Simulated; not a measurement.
## Geometry relaxation of Al2O3 (part 1 of 2)

Al2O3 (Pmn2₁, 10 atoms in the cell), computed with DFT, PBE, plane-wave PAW, default files, scalar-relativistic, frozen cores, no spin polarisation.

It belongs to a series of runs on one base structure; here: z stretched by +2 %, ions relaxed.

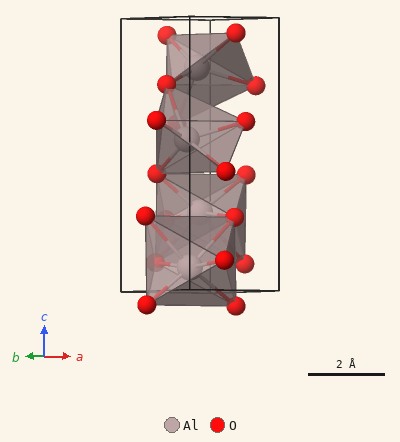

Fig. 1: The starting structure (polyhedral view of the cell of the calculation, seen at an oblique angle; polyhedra are completed across the faces of the cell).

Input file:
```yaml
crystal:
  lattice:
    - [2.7895, 0.0, 0.0]
    - [0.0, 3.4009, 0.0]
    - [0.0, 0.0, 7.217724]
  atoms:
    - { symbol: Al, position: [0.7431737629, 0.8589815844, 0.8232046865] }
    - { symbol: Al, position: [0.7431297378, 0.8144002441, 0.2928108776] }
    - { symbol: Al, position: [0.2431738738, 0.3589852027, 0.5544747863] }
    - { symbol: Al, position: [0.2431293815, 0.3144074238, 0.0848504163] }
    - { symbol: O, position: [0.2431348661, 0.7924506357, 0.4322075961] }
    - { symbol: O, position: [0.2430905455, 0.8114149397, 0.1068690667] }
    - { symbol: O, position: [0.7431743534, 0.1510764201, 0.6198955929] }
    - { symbol: O, position: [0.243169704, 0.6510957635, 0.7577627618] }
    - { symbol: O, position: [0.7431315997, 0.2924769076, 0.945446643] }
    - { symbol: O, position: [-0.2569078246, 0.3114108784, 0.2707775728] }
kpoints:
  mp_grid: { grid: [11, 9, 5] }
scf:
  occupations: { method: fermi_dirac, width: 0.02 }
hamiltonian:
  xc: pbe
  pseudopotentials: { kind: paw, frozen_core: stored }
output:
  forces: true
  stress: true
  populations: true
  efg: { quadrupole_moments_barn: { Al: 0.1466, O: -0.02558 } }
  write_density: true
  write_potential: true
  elf: true
  volumetric_format: npy
relax:
  f_tol: 0.02
  max_steps: 60
```

Run as:
```bash
dft run input.yaml --threads 4 --pin off --max-ram 8192MiB --backend cpu --events-out ev --progress --plain --runs-dir out
```

Log:
```
Warning: at least one further symmetry operation maps every atom of the structure, as the run holds it, onto an atom to within 2.71e-5 (fractional), and is not used: no operation is sought that the atoms, as the run holds them, miss by more than 2.00e-5, twice crystal.symmetry.tolerance (1.0e-5). The run uses 1 unitary operations. The run imposes no operation that its atoms and lattice do not hold. Figures that only the operations left out would make equal are not made equal, and some can differ by far more than the structure misses those operations by: interpolated phonon frequencies and what the tetrahedron methods give by atom among them (crystal.symmetry.tolerance lists what is known). If the more symmetric structure is meant (of a frozen-density pass: in the run whose state it reads), write the positions to more decimals or symmetrise them. If the atoms are displaced on purpose, the operation is rightly left out
Warning: output.stress: scf.convergence.dr2_threshold = 1e-7 eV (the SCF's general default) is looser than the 1e-9 eV advised for a printed stress (1e-10 eV for each atom of the cell: 10). What an SCF threshold leaves in a stress goes as its square root, and in the free energy as the threshold itself, and one threshold admits the most on a small cell: of the crystals measured, under no hybrid functional and no lock of the moments, on runs that ended without the residual-converged pass, on stresses that held no estimate of that error, the worst erred by over 100 MPa in a component at 1e-7 eV an atom and by under 5 at 1e-10. Every solve of this run answers to scf.convergence.dr2_threshold, and the tensor of one is reported: a single SCF on the reported geometry and on this run's grids (its basis.xc_grid and basis.ecutrho_ratio typed), with scf.convergence.dr2_threshold at 1e-9 eV or tighter, prints it and tightens no other solve. Else set scf.convergence.dr2_threshold to 1e-9 eV or tighter. The threshold is an SCF's pass mark: one that does not reach it within its budget of iterations ends unconverged, or closes short of it on a stop that the run arms, and scf.convergence.dr2_threshold's page says what that costs each kind of run
Engine: dft, x86_64-unknown-linux-gnu
Pseudopotentials: kind: paw
Pseudopotential: Al, paw, valence charge 3, recommended cutoff 420 eV (normal), Al.paw
Pseudopotential: O, paw, valence charge 6, recommended cutoff 420 eV (normal), O.paw
Functional definition: PBE
  parameter kappa = 0.804
  parameter beta = 0.06672455060314922
  exchange = pbe_x(kappa = kappa, mu = beta*pi^2/3)
  correlation = pbe_c(beta = beta)
Crystal: 10 atoms, lattice volume = 68.473 Å³
Basis set: ecut = 420 eV, 1335 PW (Γ), exchange–correlation on 40×48×100 points (8 copies of the dense FFT grid, shifted against one another)
Bands: 34, of which v1, the nominal top of the filled ones, is band 24 counted from 1 (23 counted from 0)
Symmetry: 1 space group operations
Space group: P1 (ITA 1), of the structure as read, at distance tolerance 4.1e-5 Å
k-points: 248 of 495 (time reversal used)
Non-local potential: Al, projectors of the file, l = 0: 2, l = 1: 2, l = 2: 1
Non-local potential: O, projectors of the file, l = 0: 2, l = 1: 2, l = 2: 1
PAW form: soft (Blöchl's): semilocal exchange-correlation on the pseudo side does not see the compensation charge
PAW one-centre angular grid: Al, 110 points (default); XC on 64 Gauss nodes
PAW one-centre angular grid: O, 110 points (default); XC on 64 Gauss nodes
Initial density: superposition of atomic densities (neutral atoms: chi_scale 0, normalization atom), corrected by the library's trained network
Initial wavefunctions: pseudopotential atomic-orbital guess
Functional: x = pbe(κ = 0.804, μ = 0.2195149727645171), c = pbe(β = 0.06672455060314922)
SCF iter   1: F=—  HF=-5561.225179 eV  |F-HF|=—  |Δ(HF+E_count)|=         —  Δρ=6.47e-3  dr2=5.10e-2  ethr=1.77e-3  ⟨swp⟩=8.2  Hψ=48139  notcnv=0  defer=27
preconditioner: auto → Resta (q_TF=auto, 2.571 Å⁻¹)  ε∞=3.6  [insulator: Δε(μ)=5.853 eV  Ē_g=19.142 eV  σ=0.020 eV  W_gap=1.00  n_scr=20 (ndim 8)  ℏωp=31.1 eV  f_vac=0.000  D(μ)=0.00/eV (n_scr^D=0)  ε∞_Penn≈3.6]
SCF iter   2: F=—  HF=-5561.212488 eV  |F-HF|=—  |Δ(HF+E_count)|=   1.27e-2  Δρ=2.52e-3  dr2=1.06e-2  ethr=1.06e-4  ⟨swp⟩=2.8  Hψ=15219  notcnv=0  defer=1268
SCF iter   3: F=—  HF=-5561.209985 eV  |F-HF|=—  |Δ(HF+E_count)|=   2.50e-3  Δρ=9.02e-4  dr2=1.50e-3  ethr=2.21e-5  ⟨swp⟩=2.5  Hψ=11582  notcnv=0  defer=1268
SCF iter   4: F=—  HF=-5561.209510 eV  |F-HF|=—  |Δ(HF+E_count)|=   4.76e-4  Δρ=3.27e-4  dr2=4.41e-5  ethr=3.12e-6  ⟨swp⟩=2.2  Hψ=12215  notcnv=0  defer=1268
SCF iter   5: F=—  HF=-5561.209510 eV  |F-HF|=—  |Δ(HF+E_count)|=   6.41e-7  Δρ=1.13e-4  dr2=5.55e-6  ethr=9.19e-8  ⟨swp⟩=2.3  Hψ=12462  notcnv=0  defer=1268
SCF iter   6: F=-5561.209509 eV  HF=-5561.209509 eV  |F-HF|=1.39e-9  |Δ(HF+E_count)|=   1.43e-6  Δρ=2.45e-5  dr2=2.34e-7  ethr=1.16e-8  ⟨swp⟩=10.0  Hψ=54633  notcnv=0
SCF 1 converged in 6 iterations: F = -5561.209509 eV  dr2 = 2.34e-7
  Residual-converged pass: ⟨swp⟩=1.0  Hψ=9424  notcnv=0  max |occ|·‖R‖ = 7.0e-9 eV (tolerance 1.0e-8 eV)  dr2=2.34e-7  dr2_onsite=2.93e-8  max |Δocc| = 0.0e0
  greatest PAW one-centre occupation: 0.878 electrons in one spin orbital (limit 2), on the O atom at site 7 (counted from 0), in its partial waves of l = 0
relax step   1: F+E_penalty+E_count = -5561.20950888 eV  Δ(F+E_penalty+E_count) = +0.000e0 eV  max|allowed force component| = 3.660e-1 eV/Å  Δτ_max = 0.0000 Å  (6 SCF iters, dr2 threshold 1.00e-5 eV, accepted)
Initial density: handed on by an earlier stage of this run
Initial wavefunctions: those handed on with the density
iter 1 solved again at ethr=2.35e-6 eV; its pass at ethr=3.10e-3 eV (dr2=1.13e-3 eV) is discarded
SCF iter   1: F=—  HF=-5561.217047 eV  |F-HF|=—  |Δ(HF+E_count)|=         —  Δρ=1.31e-3  dr2=1.16e-3  ethr=2.35e-6  ⟨swp⟩=2.3  Hψ=26197  notcnv=0  defer=1228
preconditioner: auto → Resta (q_TF=auto, 2.571 Å⁻¹)  ε∞=3.6  [insulator: Δε(μ)=5.799 eV  Ē_g=19.139 eV  σ=0.020 eV  W_gap=1.00  n_scr=20 (ndim 8)  ℏωp=31.1 eV  f_vac=0.000  D(μ)=0.00/eV (n_scr^D=0)  ε∞_Penn≈3.6]
SCF iter   2: F=—  HF=-5561.216663 eV  |F-HF|=—  |Δ(HF+E_count)|=   3.85e-4  Δρ=6.29e-4  dr2=2.72e-4  ethr=2.35e-6  ⟨swp⟩=2.0  Hψ=11670  notcnv=0  defer=1228
SCF iter   3: F=—  HF=-5561.216562 eV  |F-HF|=—  |Δ(HF+E_count)|=   1.01e-4  Δρ=1.24e-4  dr2=7.43e-6  ethr=5.67e-7  ⟨swp⟩=2.0  Hψ=11627  notcnv=0  defer=1228
SCF iter   4: F=-5561.216561 eV  HF=-5561.216561 eV  |F-HF|=2.25e-7  |Δ(HF+E_count)|=   1.40e-6  Δρ=4.65e-5  dr2=7.43e-7  ethr=1.55e-8  ⟨swp⟩=9.9  Hψ=54921  notcnv=0
SCF 2 converged in 4 iterations: F = -5561.216561 eV  dr2 = 7.43e-7
  Residual-converged pass: ⟨swp⟩=1.0  Hψ=9424  notcnv=0  max |occ|·‖R‖ = 6.9e-9 eV (tolerance 1.0e-8 eV)  dr2=7.43e-7  dr2_onsite=4.42e-8  max |Δocc| = 0.0e0
relax step   2: F+E_penalty+E_count = -5561.21656052 eV  Δ(F+E_penalty+E_count) = -7.052e-3 eV  max|allowed force component| = 2.328e-1 eV/Å  Δτ_max = 0.0065 Å  (4 SCF iters, dr2 threshold 8.37e-6 eV, accepted)
SCF iter   1: F=—  HF=-5561.225079 eV  |F-HF|=—  |Δ(HF+E_count)|=         —  Δρ=3.40e-3  dr2=1.15e-2  ethr=2.49e-4  ⟨swp⟩=4.2  Hψ=21404  notcnv=0  defer=1350
preconditioner: auto → Resta (q_TF=auto, 2.571 Å⁻¹)  ε∞=3.6  [insulator: Δε(μ)=5.891 eV  Ē_g=19.184 eV  σ=0.020 eV  W_gap=1.00  n_scr=20 (ndim 8)  ℏωp=31.1 eV  f_vac=0.000  D(μ)=0.00/eV (n_scr^D=0)  ε∞_Penn≈3.6]
SCF iter   2: F=—  HF=-5561.221861 eV  |F-HF|=—  |Δ(HF+E_count)|=   3.22e-3  Δρ=1.70e-3  dr2=2.89e-3  ethr=2.40e-5  ⟨swp⟩=2.2  Hψ=12108  notcnv=0  defer=1376
SCF iter   3: F=—  HF=-5561.220882 eV  |F-HF|=—  |Δ(HF+E_count)|=   9.79e-4  Δρ=5.85e-4  dr2=3.38e-4  ethr=6.02e-6  ⟨swp⟩=2.1  Hψ=12583  notcnv=0  defer=1376
SCF iter   4: F=—  HF=-5561.220781 eV  |F-HF|=—  |Δ(HF+E_count)|=   1.01e-4  Δρ=1.86e-4  dr2=1.95e-5  ethr=7.04e-7  ⟨swp⟩=2.5  Hψ=11182  notcnv=0  defer=1376
SCF iter   5: F=-5561.220776 eV  HF=-5561.220777 eV  |F-HF|=1.04e-6  |Δ(HF+E_count)|=   3.65e-6  Δρ=6.36e-5  dr2=1.61e-6  ethr=7.06e-9  ⟨swp⟩=10.3  Hψ=60445  notcnv=0
SCF 3 converged in 5 iterations: F = -5561.220776 eV  dr2 = 1.61e-6
  Residual-converged pass: ⟨swp⟩=1.0  Hψ=9426  notcnv=0  max |occ|·‖R‖ = 7.0e-9 eV (tolerance 1.0e-8 eV)  dr2=1.61e-6  dr2_onsite=1.64e-7  max |Δocc| = 0.0e0
relax step   3: F+E_penalty+E_count = -5561.22077641 eV  Δ(F+E_penalty+E_count) = -4.216e-3 eV  max|allowed force component| = 1.361e-1 eV/Å  Δτ_max = 0.0277 Å  (5 SCF iters, dr2 threshold 3.39e-6 eV, accepted)
SCF iter   1: F=—  HF=-5561.224323 eV  |F-HF|=—  |Δ(HF+E_count)|=         —  Δρ=1.57e-3  dr2=2.39e-3  ethr=4.11e-5  ⟨swp⟩=3.3  Hψ=20524  notcnv=0  defer=1372
preconditioner: auto → Resta (q_TF=auto, 2.571 Å⁻¹)  ε∞=3.6  [insulator: Δε(μ)=5.873 eV  Ē_g=19.177 eV  σ=0.020 eV  W_gap=1.00  n_scr=20 (ndim 8)  ℏωp=31.1 eV  f_vac=0.000  D(μ)=0.00/eV (n_scr^D=0)  ε∞_Penn≈3.6]
SCF iter   2: F=—  HF=-5561.223648 eV  |F-HF|=—  |Δ(HF+E_count)|=   6.75e-4  Δρ=7.64e-4  dr2=6.24e-4  ethr=4.99e-6  ⟨swp⟩=1.6  Hψ=11888  notcnv=0  defer=1372
SCF iter   3: F=—  HF=-5561.223426 eV  |F-HF|=—  |Δ(HF+E_count)|=   2.22e-4  Δρ=2.81e-4  dr2=7.69e-5  ethr=1.30e-6  ⟨swp⟩=2.0  Hψ=10573  notcnv=0  defer=1372
SCF iter   4: F=-5561.223401 eV  HF=-5561.223403 eV  |F-HF|=1.47e-6  |Δ(HF+E_count)|=   2.37e-5  Δρ=8.63e-5  dr2=3.97e-6  ethr=1.32e-8  ⟨swp⟩=9.0  Hψ=59160  notcnv=0
SCF 4 converged in 4 iterations: F = -5561.223401 eV  dr2 = 3.97e-6
relax step   4: F+E_penalty+E_count = -5561.22340116 eV  Δ(F+E_penalty+E_count) = -2.625e-3 eV  max|allowed force component| = 5.690e-2 eV/Å  Δτ_max = 0.0096 Å  (4 SCF iters, dr2 threshold 6.33e-6 eV, accepted)
SCF iter   1: F=—  HF=-5561.223568 eV  |F-HF|=—  |Δ(HF+E_count)|=         —  Δρ=2.98e-4  dr2=4.12e-5  ethr=1.58e-6  ⟨swp⟩=2.1  Hψ=19466  notcnv=0  defer=1368
preconditioner: auto → Resta (q_TF=auto, 2.571 Å⁻¹)  ε∞=3.6  [insulator: Δε(μ)=5.862 eV  Ē_g=19.174 eV  σ=0.020 eV  W_gap=1.00  n_scr=20 (ndim 8)  ℏωp=31.1 eV  f_vac=0.000  D(μ)=0.00/eV (n_scr^D=0)  ε∞_Penn≈3.6]
SCF iter   2: F=—  HF=-5561.223561 eV  |F-HF|=—  |Δ(HF+E_count)|=   7.23e-6  Δρ=1.19e-4  dr2=7.14e-6  ethr=8.58e-8  ⟨swp⟩=2.5  Hψ=16209  notcnv=0  defer=1368
SCF iter   3: F=—  HF=-5561.223559 eV  |F-HF|=—  |Δ(HF+E_count)|=   2.12e-6  Δρ=4.00e-5  dr2=6.69e-7  ethr=1.49e-8  ⟨swp⟩=2.0  Hψ=11512  notcnv=0  defer=1368
SCF iter   4: F=-5561.223559 eV  HF=-5561.223559 eV  |F-HF|=4.66e-9  |Δ(HF+E_count)|=   9.30e-8  Δρ=1.07e-5  dr2=3.66e-8  ethr=1.18e-9  ⟨swp⟩=9.0  Hψ=51126  notcnv=0
SCF 5 converged in 4 iterations: F = -5561.223559 eV  dr2 = 3.66e-8
relax step   5: F+E_penalty+E_count = -5561.22355869 eV  Δ(F+E_penalty+E_count) = -1.575e-4 eV  max|allowed force component| = 2.924e-3 eV/Å  Δτ_max = 0.0020 Å  (4 SCF iters, dr2 threshold 5.66e-7 eV, accepted)
iter 1 solved again at ethr=2.87e-10 eV; its pass at ethr=3.10e-3 eV (dr2=1.38e-7 eV) is discarded
SCF iter   1: F=—  HF=-5561.223554 eV  |F-HF|=—  |Δ(HF+E_count)|=         —  Δρ=2.44e-5  dr2=1.62e-7  ethr=2.87e-10  ⟨swp⟩=2.2  Hψ=25999  notcnv=0  defer=1368
preconditioner: auto → Resta (q_TF=auto, 2.571 Å⁻¹)  ε∞=3.6  [insulator: Δε(μ)=5.862 eV  Ē_g=19.173 eV  σ=0.020 eV  W_gap=1.00  n_scr=20 (ndim 8)  ℏωp=31.1 eV  f_vac=0.000  D(μ)=0.00/eV (n_scr^D=0)  ε∞_Penn≈3.6]
SCF iter   2: F=-5561.223559 eV  HF=-5561.223559 eV  |F-HF|=2.03e-8  |Δ(HF+E_count)|=   4.31e-6  Δρ=1.21e-5  dr2=5.19e-8  ethr=2.08e-10  ⟨swp⟩=7.0  Hψ=52562  notcnv=0
SCF 6 converged in 2 iterations: F = -5561.223559 eV  dr2 = 5.19e-8
relax step   6: F+E_penalty+E_count = -5561.22355867 eV  Δ(F+E_penalty+E_count) = +1.543e-8 eV  max|allowed force component| = 2.922e-3 eV/Å  Δτ_max = 0.0000 Å  (2 SCF iters, accepted)
```

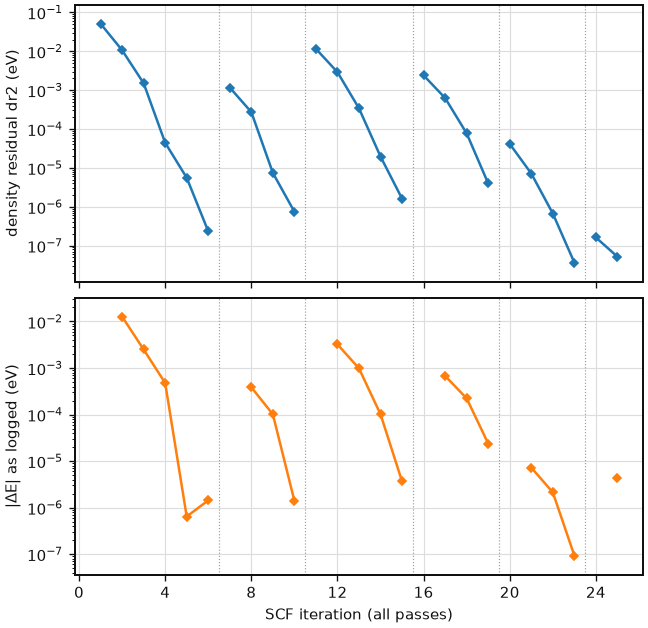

Fig. 2: Convergence of the self-consistent field: density residual dr2 and size of the energy change against the SCF iteration. The dotted lines part the SCF passes of the relaxation: geometry steps, rejected trials and re-solves on a re-selected basis. The 6 passes take 2 to 6 iterations each, 25 in all.

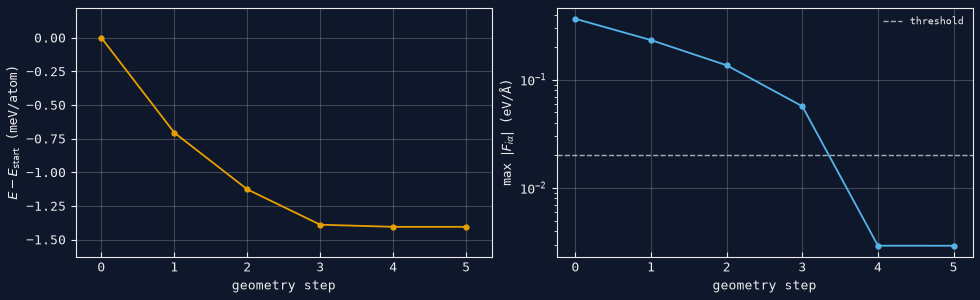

Fig. 3: Progress of the relaxation, step by step (the first geometry is step 0 here and step 1 in the log).

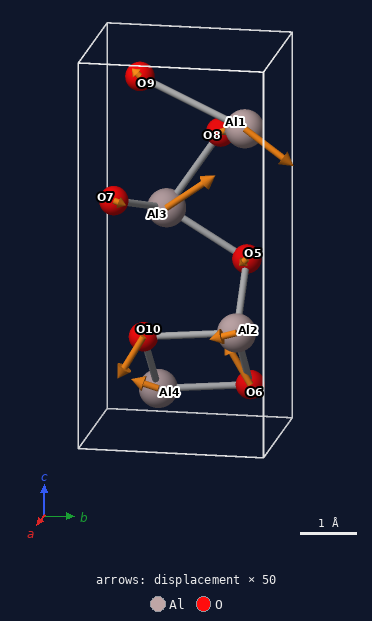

Fig. 4: The starting structure with the displacements as orange arrows, magnified 50 times (ball-and-stick view of the cell of the calculation, seen slightly off an axis). The largest moves, 0.022 Å, are those of Al1 and Al3. Largest moves by element: Al 0.022 Å, O 0.019 Å. The cell doesn't change. Distances before and after: Al1–O9 2.119 → 2.145 Å, Al1–O7 1.772 → 1.755 Å, Al2–O6 1.936 → 1.922 Å. The space group stays Pmn2_1 (No. 31). Over 5 geometry steps the energy falls by 1.4 meV per atom. Largest force component: 0.37 eV/Å at the start, 0.0029 eV/Å at the end. (Atoms are counted from 1 in the order of the input.)

```
NSCF: frozen V_eff on 248 k-points
the band table was solved once a step of the walk had ended and its energy, with any forces and stress, was formed, with the checks that follow a solve (46934 applications of the Hamiltonian). They found nothing against the state; the energy, forces and stress were not computed again (output.eigenvalues in the input reference)
SCF converged after 2 iterations
Free energy (F): -5561.223559 eV
Harris-Foulkes:  -5561.223559 eV  (|F-HF|=2.03e-8)
Internal energy: -5561.223559 eV  (E = F + TS)
E sigma→0 (E₀):  -5561.223559 eV
Fermi energy:    15.392954 eV
--- Per-component energies (eV) ---
  E_band       = 194.712923
  E_kinetic    = 1240.614620
  E_local      = -1771.645640  (includes V_loc(G=0)·N_el)
  E_nonlocal   = 338.110210
  E_hartree    = 673.801785
  E_xc         = -627.234685
  E_vxc        = -714.719012  (∫ρ·V_xc dr)
  E_paw        = -2832.996307  (= ΣΔE_a)
  E_vpaw       = -245.260656  (= ΣTr[D̂ρ^β])
  E_aug_tail   = 0.015750  (compensation charges beyond the density's cutoff)
  E_ewald      = -2581.889292
  E_smearing   = -0.000000  (= −TS)
  E_closure    = 0.000000  (closes the sum)
  Σ components = -5561.223559   (vs F -5561.223559, Δ=0.00e0)
--- Forces (eV/Å), atoms counted from 1 ---
  atom   1  Al     0.00009398    -0.00134167    -0.00292178
  atom   2  Al     0.00001877    -0.00059232     0.00013577
  atom   3  Al    -0.00009735    -0.00132801     0.00276995
  atom   4  Al    -0.00002803     0.00013391    -0.00017227
  atom   5  O     -0.00002763     0.00095541     0.00263483
  atom   6  O     -0.00000261     0.00004642     0.00199109
  atom   7  O      0.00010341    -0.00014972     0.00088171
  atom   8  O     -0.00011415    -0.00011934    -0.00077552
  atom   9  O      0.00004515     0.00116834    -0.00259878
  atom  10  O      0.00000630     0.00103140    -0.00194275
  max |Σ_I F_I| component: 1.96e-4 eV/Å
--- Stress (GPa, compression-positive) ---
      111.172388      -0.000048       0.000117
       -0.000048     102.085776       0.000318
        0.000117       0.000318     105.070920
  P = ⅓ Tr σ = 106.1097 GPa (1061.097 kbar)
--- PAW observables at the nuclei: V_zz in 10²¹ V/m², potentials from the cell's mean, atoms counted from 1 ---
  atom   1  Al V_zz =    +4.937542   η = 0.4075   by run symmetry: allowed   C_q = +17.5025 MHz
            electrostatic potential = -1237.543659 V   contact ρ = none
  atom   2  Al V_zz =    +2.793924   η = 0.4475   by run symmetry: allowed   C_q = +9.9038 MHz
            electrostatic potential = -1236.619580 V   contact ρ = none
  atom   3  Al V_zz =    +4.937333   η = 0.4076   by run symmetry: allowed   C_q = +17.5017 MHz
            electrostatic potential = -1237.543773 V   contact ρ = none
  atom   4  Al V_zz =    +2.793839   η = 0.4476   by run symmetry: allowed   C_q = +9.9035 MHz
            electrostatic potential = -1236.619541 V   contact ρ = none
  atom   5  O  V_zz =    -5.520734   η = 0.3347   by run symmetry: allowed   C_q = +3.4147 MHz
            electrostatic potential = -629.787554 V   contact ρ = none
  atom   6  O  V_zz =    -2.301773   η = 0.1719   by run symmetry: allowed   C_q = +1.4237 MHz
            electrostatic potential = -628.735380 V   contact ρ = none
  atom   7  O  V_zz =    -6.295918   η = 0.7124   by run symmetry: allowed   C_q = +3.8942 MHz
            electrostatic potential = -630.907916 V   contact ρ = none
  atom   8  O  V_zz =    -6.296009   η = 0.7123   by run symmetry: allowed   C_q = +3.8942 MHz
            electrostatic potential = -630.907935 V   contact ρ = none
  atom   9  O  V_zz =    -5.520768   η = 0.3347   by run symmetry: allowed   C_q = +3.4147 MHz
            electrostatic potential = -629.787410 V   contact ρ = none
  atom  10  O  V_zz =    -2.301944   η = 0.1719   by run symmetry: allowed   C_q = +1.4238 MHz
            electrostatic potential = -628.735570 V   contact ρ = none
```

The run behind this (10 atoms in its input) needed 52 s of wall time on 4 threads of Intel Xeon Platinum 8259CL (Skylake/Cascade Lake), with a peak memory of 0.88 GiB. The host was shared, so the time is rough. The program was a development build.
